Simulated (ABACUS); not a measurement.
KCl: band-structure run

KCl (Fm-3m, 2 atoms in the cell), computed with Kohn-Sham DFT of a periodic cell, r2SCAN, SG15 ONCV 1.2 PBE, no spin polarisation (ABACUS 3.10.1).

The structure derives from an entry of the Crystallography Open Database. It belongs to a series of runs on one base structure; here: bands on the converged density.

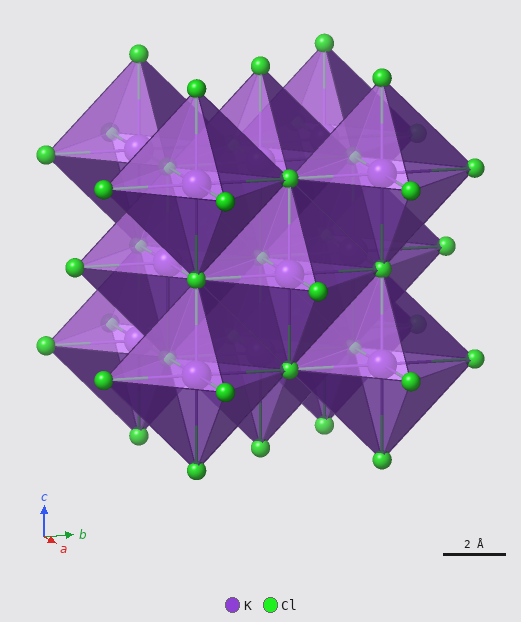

*The input geometry (polyhedral view of the cell 4 times as large as that of the calculation, set on its symmetry axes, seen slightly off an axis; polyhedra are completed across the faces of the cell).*

The input
```
INPUT_PARAMETERS
suffix              KCl
calculation         nscf
basis_type          pw
pseudo_dir          ./
symmetry            -1
dft_functional      MGGA_X_R2SCAN+MGGA_C_R2SCAN
ecutwfc             86.0
pseudo_rcut         10
nspin               1
nbands              18
ks_solver           dav
smearing_method     fd
smearing_sigma      0.00367493
scf_thr             1e-08
scf_nmax            100
mixing_type         broyden
mixing_beta         0.7
mixing_tau          1
init_chg            file
pw_diag_thr         1e-07
out_band            1
kpar                4
```

File STRU
```
ATOMIC_SPECIES
K 39.0983 K_ONCV_PBE-1.2.upf
Cl 35.4500 Cl_ONCV_PBE-1.2.upf

LATTICE_CONSTANT
1.8897261246

LATTICE_VECTORS
0.0000000000 3.1464700000 3.1464700000
3.1464700000 0.0000000000 3.1464700000
3.1464700000 3.1464700000 0.0000000000

ATOMIC_POSITIONS
Cartesian

K
0.0
1
0.0000000000 0.0000000000 0.0000000000 1 1 1

Cl
0.0
1
3.1464700000 3.1464700000 3.1464700000 1 1 1
```

File KPT
```
K_POINTS
12
Line
0.00000000 0.00000000 0.00000000 10 // G
0.50000000 0.00000000 0.50000000 10 // X
0.50000000 0.25000000 0.75000000 10 // W
0.37500000 0.37500000 0.75000000 10 // K
0.00000000 0.00000000 0.00000000 10 // G
0.50000000 0.50000000 0.50000000 10 // L
0.62500000 0.25000000 0.62500000 10 // U
0.50000000 0.25000000 0.75000000 10 // W
0.50000000 0.50000000 0.50000000 10 // L
0.37500000 0.37500000 0.75000000 1 // K
0.62500000 0.25000000 0.62500000 10 // U
0.50000000 0.00000000 0.50000000 1 // X
```

Hardware: 4 threads of Intel Xeon @ 2.90GHz (Ice Lake), 16 GiB of memory available, shared host.

Launch command:
```bash
OMP_NUM_THREADS=1 mpirun -np 4 abacus > log
```

What the program printed
```
ABACUS v3.10.1

               Atomic-orbital Based Ab-initio Computation at UStc

 ------------------------------------------------------------------------------------

 READING GENERAL INFORMATION
                           global_out_dir = OUT.KCl/
                           global_in_card = INPUT
                               pseudo_dir = ./
                              orbital_dir =
                                    DSIZE = 4
                                    GSIZE = 1

 READING UNITCELL INFORMATION
                                    ntype = 2
                  lattice constant (Bohr) = 1.88973
              lattice constant (Angstrom) = 1

 READING ATOM TYPE 1
                               atom label = K
                      L=0, number of zeta = 1
                      L=1, number of zeta = 1
                      L=2, number of zeta = 1
             number of atom for this type = 1

 READING ATOM TYPE 2
                               atom label = Cl
                      L=0, number of zeta = 1
                      L=1, number of zeta = 1
                      L=2, number of zeta = 1
             number of atom for this type = 1

                        TOTAL ATOM NUMBER = 2
CARTESIAN COORDINATES ( UNIT =       1.889726124600 Bohr ).
    atom                   x                   y                   z     mag                  vx                  vy                  vz
tauc_K1            0.0000000000        0.0000000000        0.0000000000  0.0000        0.0000000000        0.0000000000        0.0000000000
tauc_Cl1            3.1464700000        3.1464700000        3.1464700000  0.0000        0.0000000000        0.0000000000        0.0000000000

                          Volume (Bohr^3) = 420.434
                             Volume (A^3) = 62.3018

 Lattice vectors: (Cartesian coordinate: in unit of a_0)
                   +0            +3.14647            +3.14647
             +3.14647                  +0            +3.14647
             +3.14647            +3.14647                  +0
 Reciprocal vectors: (Cartesian coordinate: in unit of 2 pi/a_0)
            -0.158908           +0.158908           +0.158908
            +0.158908           -0.158908           +0.158908
            +0.158908           +0.158908           -0.158908
 The esolver type has been set to : ksdft_pw

                PAO radial cut off (Bohr) = 10

 Read in pseudopotential file is K_ONCV_PBE-1.2.upf
                     pseudopotential type = NC
          exchange-correlation functional = PBE
                 nonlocal core correction = 0
                        valence electrons = 9
                                     lmax = 2
                           number of zeta = 0
                     number of projectors = 6
                           L of projector = 0
                           L of projector = 0
                           L of projector = 1
                           L of projector = 1
                           L of projector = 2
                           L of projector = 2
 XC functional updated to : MGGA_X_R2SCAN+MGGA_C_R2SCAN
          exchange-correlation functional = MGGA_X_R2SCAN+MGGA_C_R2SCAN
                PAO radial cut off (Bohr) = 10

 Read in pseudopotential file is Cl_ONCV_PBE-1.2.upf
                     pseudopotential type = NC
          exchange-correlation functional = PBE
                 nonlocal core correction = 0
                        valence electrons = 7
                                     lmax = 1
                           number of zeta = 0
                     number of projectors = 4
                           L of projector = 0
                           L of projector = 0
                           L of projector = 1
                           L of projector = 1
 XC functional updated to : MGGA_X_R2SCAN+MGGA_C_R2SCAN
          exchange-correlation functional = MGGA_X_R2SCAN+MGGA_C_R2SCAN
     initial pseudo atomic orbital number = 0

 SETUP THE ELECTRONS NUMBER
             electron number of element K = 9
       total electron number of element K = 9
            electron number of element Cl = 7
      total electron number of element Cl = 7
            AUTOSET number of electrons:  = 16
                           occupied bands = 8
                                   NBANDS = 18
                                   NLOCAL = 18

%%%%%%%%%%%%%%%%%%%%%%%%%%%%%%%%%%%%%%%%%%%%%%%%%%%%%%%%%%%%%%%%%%%%%%%%%%%%%%%%%%%%%%%%%%%%%%%%%%%%%%%%%%
 Warning: the number of valence electrons in pseudopotential > 1 for K: [Ar] 4s1
 Pseudopotentials with additional electrons can yield (more) accurate outcomes, but may be less efficient.
 If you're confident that your chosen pseudopotential is appropriate, you can safely ignore this warning.
%%%%%%%%%%%%%%%%%%%%%%%%%%%%%%%%%%%%%%%%%%%%%%%%%%%%%%%%%%%%%%%%%%%%%%%%%%%%%%%%%%%%%%%%%%%%%%%%%%%%%%%%%%

 SETUP THE PLANE WAVE BASIS
 energy cutoff for charge/potential (unit:Ry) = 344
            fft grid for charge/potential = [ 50, 50, 50 ]
                        fft grid division = [ 1, 1, 1 ]
        big fft grid for charge/potential = [ 50, 50, 50 ]
                                     nbxx = 125000
                                     nrxx = 125000

 SETUP PLANE WAVES FOR CHARGE/POTENTIAL
                    number of plane waves = 45239
                         number of sticks = 1663

 PARALLEL PW FOR CHARGE/POTENTIAL
     PROC   COLUMNS(POT)             PW
        1           1663          45239
 --------------- sum -------------------
        1           1663          45239
                            number of |g| = 414
                                  max |g| = 31.1103
                                  min |g| = 0

----------- Double Check Mixing Parameters Begin ------------
mixing_type: broyden
mixing_beta: 0.7
mixing_gg0: 1
mixing_gg0_min: 0.1
mixing_ndim: 8
----------- Double Check Mixing Parameters End ------------

 SETUP K-POINTS
                                    nspin = 1
                                   nkstot = 102
K-POINTS DIRECT COORDINATES
 KPOINTS    DIRECT_X    DIRECT_Y    DIRECT_Z  WEIGHT
       1  0.00000000  0.00000000  0.00000000  1.0000
       2  0.05000000  0.00000000  0.05000000  1.0000
       3  0.10000000  0.00000000  0.10000000  1.0000
       4  0.15000000  0.00000000  0.15000000  1.0000
       5  0.20000000  0.00000000  0.20000000  1.0000
       6  0.25000000  0.00000000  0.25000000  1.0000
       7  0.30000000  0.00000000  0.30000000  1.0000
       8  0.35000000  0.00000000  0.35000000  1.0000
       9  0.40000000  0.00000000  0.40000000  1.0000
      10  0.45000000  0.00000000  0.45000000  1.0000
      11  0.50000000  0.00000000  0.50000000  1.0000
      12  0.50000000  0.02500000  0.52500000  1.0000
      13  0.50000000  0.05000000  0.55000000  1.0000
      14  0.50000000  0.07500000  0.57500000  1.0000
      15  0.50000000  0.10000000  0.60000000  1.0000
      16  0.50000000  0.12500000  0.62500000  1.0000
      17  0.50000000  0.15000000  0.65000000  1.0000
      18  0.50000000  0.17500000  0.67500000  1.0000
      19  0.50000000  0.20000000  0.70000000  1.0000
      20  0.50000000  0.22500000  0.72500000  1.0000
      21  0.50000000  0.25000000  0.75000000  1.0000
      22  0.48750000  0.26250000  0.75000000  1.0000
      23  0.47500000  0.27500000  0.75000000  1.0000
      24  0.46250000  0.28750000  0.75000000  1.0000
      25  0.45000000  0.30000000  0.75000000  1.0000
      26  0.43750000  0.31250000  0.75000000  1.0000
      27  0.42500000  0.32500000  0.75000000  1.0000
      28  0.41250000  0.33750000  0.75000000  1.0000
      29  0.40000000  0.35000000  0.75000000  1.0000
      30  0.38750000  0.36250000  0.75000000  1.0000
[... 72 further k points ...]

           k-point number in this process = 26
       minimum distributed K point number = 25

[... K-POINTS CARTESIAN COORDINATES: 26 rows ...]

[... K-POINTS DIRECT COORDINATES: 26 rows ...]

 SETUP PLANE WAVES FOR WAVE FUNCTIONS
     energy cutoff for wavefunc (unit:Ry) = 86
              fft grid for wave functions = [ 50, 50, 50 ]
                    number of plane waves = 6855
                         number of sticks = 475

 PARALLEL PW FOR WAVE FUNCTIONS
     PROC   COLUMNS(POT)             PW
        1            475           6855
 --------------- sum -------------------
        1            475           6855

 SETUP NONLOCAL PSEUDOPOTENTIALS IN PLANE WAVE BASIS
 K non-local projectors:
 projector 1 L=0
 projector 2 L=0
 projector 3 L=1
 projector 4 L=1
 projector 5 L=2
 projector 6 L=2
 Cl non-local projectors:
 projector 1 L=0
 projector 2 L=0
 projector 3 L=1
 projector 4 L=1
      TOTAL NUMBER OF NONLOCAL PROJECTORS = 26

 Init Non-Local PseudoPotential table :
 Init Non-Local-Pseudopotential done.

                                     npwx = 5769

 -------------------------------------------
 NONSELF-CONSISTENT
 -------------------------------------------
                                 init_chg = file
 try to read charge from file
 Read in the charge density: OUT.KCl//KCl-CHARGE-DENSITY.restart
 try to read kinetic energy density from file
 Read in the kinetic energy density: OUT.KCl//KCl-TAU-DENSITY.restart

 PW ALGORITHM --------------- ION=   1  ELEC=   1--------------------------------

 k(1/102) Iter steps (avg)=22 threshold=1e-07
 k(2/102) Iter steps (avg)=24 threshold=1e-07
 k(3/102) Iter steps (avg)=21 threshold=1e-07
 k(4/102) Iter steps (avg)=19 threshold=1e-07
 k(5/102) Iter steps (avg)=17 threshold=1e-07
 k(6/102) Iter steps (avg)=17 threshold=1e-07
 k(7/102) Iter steps (avg)=17 threshold=1e-07
 k(8/102) Iter steps (avg)=18 threshold=1e-07
 k(9/102) Iter steps (avg)=28 threshold=1e-07
 k(10/102) Iter steps (avg)=31 threshold=1e-07
 k(11/102) Iter steps (avg)=27 threshold=1e-07
 k(12/102) Iter steps (avg)=33 threshold=1e-07
 k(13/102) Iter steps (avg)=34 threshold=1e-07
 k(14/102) Iter steps (avg)=50 threshold=1e-07
 k(15/102) Iter steps (avg)=51 threshold=1e-07
 k(16/102) Iter steps (avg)=52 threshold=1e-07
 k(17/102) Iter steps (avg)=54 threshold=1e-07
 k(18/102) Iter steps (avg)=26 threshold=1e-07
 k(19/102) Iter steps (avg)=35 threshold=1e-07
 k(20/102) Iter steps (avg)=31 threshold=1e-07
 k(21/102) Iter steps (avg)=21 threshold=1e-07
 k(22/102) Iter steps (avg)=29 threshold=1e-07
 k(23/102) Iter steps (avg)=28 threshold=1e-07
 k(24/102) Iter steps (avg)=29 threshold=1e-07
 k(25/102) Iter steps (avg)=32 threshold=1e-07
 k(26/102) Iter steps (avg)=26 threshold=1e-07
[... levels at 26 k points of this process ...]

 Density error is 0.00000000000
                          Error Threshold = 1.00000000000e-07
----------------------------------------------------------
     Energy           Rydberg                 eV
----------------------------------------------------------
 E_KohnSham     -87.4121156712       -1189.3028473636
 E_KS(sigma->0) -87.4121156712       -1189.3028473636
 E_Harris       -87.4121156712       -1189.3028473636
 E_band         -10.5528605135       -143.5790331834
 E_one_elec     -31.3960290834       -427.1648901086
 E_Hartree      20.3645305038        277.0736519465
 E_xc           -14.7137370464       -200.1906627052
 E_Ewald        -61.6668800451       -839.0209464963
 E_entropy(-TS) 0.0000000000         0.0000000000
 E_descf        0.0000000000         0.0000000000
 E_exx          0.0000000000         0.0000000000
 E_Fermi        0.2573883662         3.5019483793
----------------------------------------------------------

 charge density convergence is achieved
 final etot is -1189.3028474 eV
 EFERMI = 3.5019483793 eV

 STATE ENERGY(eV) AND OCCUPATIONS    NSPIN == 1
 1/26 kpoint (Cartesian) = 0.0000 0.0000 0.0000 (5769 pws)
       1       -27.9466      0.0196078
       2       -12.3417      0.0196078
       3       -10.4959      0.0196078
       4       -10.4959      0.0196078
       5       -10.4959      0.0196078
       6       0.430147      0.0196078
       7       0.430147      0.0196078
       8       0.430147      0.0196078
       9        6.17260    1.24582e-25
      10        9.55818    4.88219e-55
      11        9.55818    4.88219e-55
      12        9.55818    4.88219e-55
      13        10.6452    1.76690e-64
      14        10.6452    1.76690e-64
      15        13.7838        0.00000
      16        17.7212        0.00000
      17        17.7212        0.00000
      18        17.7212        0.00000

 2/26 kpoint (Cartesian) = 0.0000 0.015891 0.0000 (5701 pws)
       1       -27.9462      0.0196078
       2       -12.3466      0.0196078
       3       -10.4973      0.0196078
       4       -10.4973      0.0196078
       5       -10.4872      0.0196078
       6       0.380528      0.0196078
       7       0.422832      0.0196078
       8       0.422832      0.0196078
       9        6.25642    2.33011e-26
      10        9.46762    2.98706e-54
      11        9.62646    1.24609e-55
      12        9.62646    1.24609e-55
      13        10.6663    1.15881e-64
      14        10.7171    4.18913e-65
      15        13.9333        0.00000
      16        17.4902        0.00000
      17        17.4902        0.00000
      18        17.7422        0.00000

 3/26 kpoint (Cartesian) = 0.0000 0.031782 0.0000 (5701 pws)
       1       -27.9453      0.0196078
       2       -12.3587      0.0196078
       3       -10.5011      0.0196078
       4       -10.5011      0.0196078
       5       -10.4654      0.0196078
       6       0.250358      0.0196078
       7       0.402186      0.0196078
       8       0.402186      0.0196078
       9        6.48957    2.19942e-28
      10        9.23213    3.31655e-52
      11        9.82817    2.20563e-57
      12        9.82817    2.20563e-57
      13        10.7284    3.34550e-65
      14        10.9233    6.78316e-67
      15        14.3408        0.00000
      16        16.9922        0.00000
      17        16.9922        0.00000
      18        17.6856        0.00000

 4/26 kpoint (Cartesian) = 0.0000 0.047672 0.0000 (5701 pws)
       1       -27.9438      0.0196078
       2       -12.3714      0.0196078
       3       -10.5071      0.0196078
       4       -10.5071      0.0196078
       5       -10.4415      0.0196078
       6      0.0831630      0.0196078
       7       0.371699      0.0196078
       8       0.371699      0.0196078
       9        6.83038    2.41032e-31
      10        8.92253    1.62139e-49
      11        10.1542    3.24974e-60
      12        10.1542    3.24974e-60
      13        10.8281    4.54824e-66
      14        11.2307    1.44875e-69
      15        14.9181        0.00000
      16        16.4323        0.00000
      17        16.4323        0.00000
      18        16.5537        0.00000

 5/26 kpoint (Cartesian) = 0.0000 0.063563 0.0000 (5685 pws)
       1       -27.9420      0.0196078
       2       -12.3772      0.0196078
       3       -10.5146      0.0196078
       4       -10.5146      0.0196078
       5       -10.4285      0.0196078
       6     -0.0759207      0.0196078
       7       0.336015      0.0196078
       8       0.336015      0.0196078
       9        7.23764    6.99168e-35
      10        8.59660    1.09861e-46
      11        10.5894    5.38924e-64
      12        10.5894    5.38924e-64
      13        10.9596    3.28149e-67
      14        11.5741    1.50872e-72
      15        15.4777        0.00000
      16        15.5673        0.00000
      17        15.8944        0.00000
      18        15.8944        0.00000

 6/26 kpoint (Cartesian) = 0.0000 0.079454 0.0000 (5646 pws)
       1       -27.9399      0.0196078
       2       -12.3707      0.0196078
       3       -10.5231      0.0196078
       4       -10.5231      0.0196078
       5       -10.4364      0.0196078
       6      -0.195338      0.0196078
       7       0.299783      0.0196078
       8       0.299783      0.0196078
       9        7.68306    9.45711e-39
      10        8.28997    5.06004e-44
      11        11.1116    1.57049e-68
      12        11.1116    1.57049e-68
      13        11.1137    1.50430e-68
      14        11.8506    5.98613e-75
      15        14.5041        0.00000
      16        15.4219        0.00000
      17        15.4219        0.00000
      18        16.1770        0.00000

[... levels at 20 further k points ...]

 --------------------------------------------
 !FINAL_ETOT_IS -1189.302847363562 eV
 --------------------------------------------

 Output bands in file: OUT.KCl/BANDS_1.dat
```

Standard output
```
ABACUS v3.10.1

               Atomic-orbital Based Ab-initio Computation at UStc

 dft_functional readin is: MGGA_X_R2SCAN+MGGA_C_R2SCAN
 dft_functional in pseudopot file is: PBE
 Please make sure this is what you need
 dft_functional readin is: MGGA_X_R2SCAN+MGGA_C_R2SCAN
 dft_functional in pseudopot file is: PBE
 Please make sure this is what you need

%%%%%%%%%%%%%%%%%%%%%%%%%%%%%%%%%%%%%%%%%%%%%%%%%%%%%%%%%%%%%%%%%%%%%%%%%%%%%%%%%%%%%%%%%%%%%%%%%%%%%%%%%
 Warning: the number of valence electrons in pseudopotential > 1 for K: [Ar] 4s1
 Pseudopotentials with additional electrons can yield (more) accurate outcomes, but may be less efficient.
 If you're confident that your chosen pseudopotential is appropriate, you can safely ignore this warning.
%%%%%%%%%%%%%%%%%%%%%%%%%%%%%%%%%%%%%%%%%%%%%%%%%%%%%%%%%%%%%%%%%%%%%%%%%%%%%%%%%%%%%%%%%%%%%%%%%%%%%%%%%

 UNIFORM GRID DIM        : 50 * 50 * 50
 UNIFORM GRID DIM(BIG)   : 50 * 50 * 50
func,idMGGA_X_R2SCAN 497
func,idMGGA_C_R2SCAN 498
 ---------------------------------------------------------
 ---------------------------------------------------------
 SPIN    KPOINTS         PROCESSORS  THREADS
 1       102             4           4
 ---------------------------------------------------------
 Use plane wave basis
 ---------------------------------------------------------
 ELEMENT NATOM       XC
 K       1
 Cl      1
 ---------------------------------------------------------
 Initial plane wave basis and FFT box
 ---------------------------------------------------------
 -------------------------------------------
 NONSELF-CONSISTENT :
 -------------------------------------------
 START CHARGE      : file
 ITER       ETOT/eV          EDIFF/eV         DRHO         DKIN     TIME/s
 DA1     -1.18930285e+03   0.00000000e+00   0.0000e+00   0.0000e+00  91.77
```

Summary

- outcome: converged
- space group (tolerance 0.01 Å): Fm-3m (225)
- electrons treated: 16
- Fermi energy of the self-consistent step: 3.488 eV
- gap on the band path: 5.74 eV
- wall time: 93 s (CPU time 6.2 min)
- peak memory: 0.6 GiB
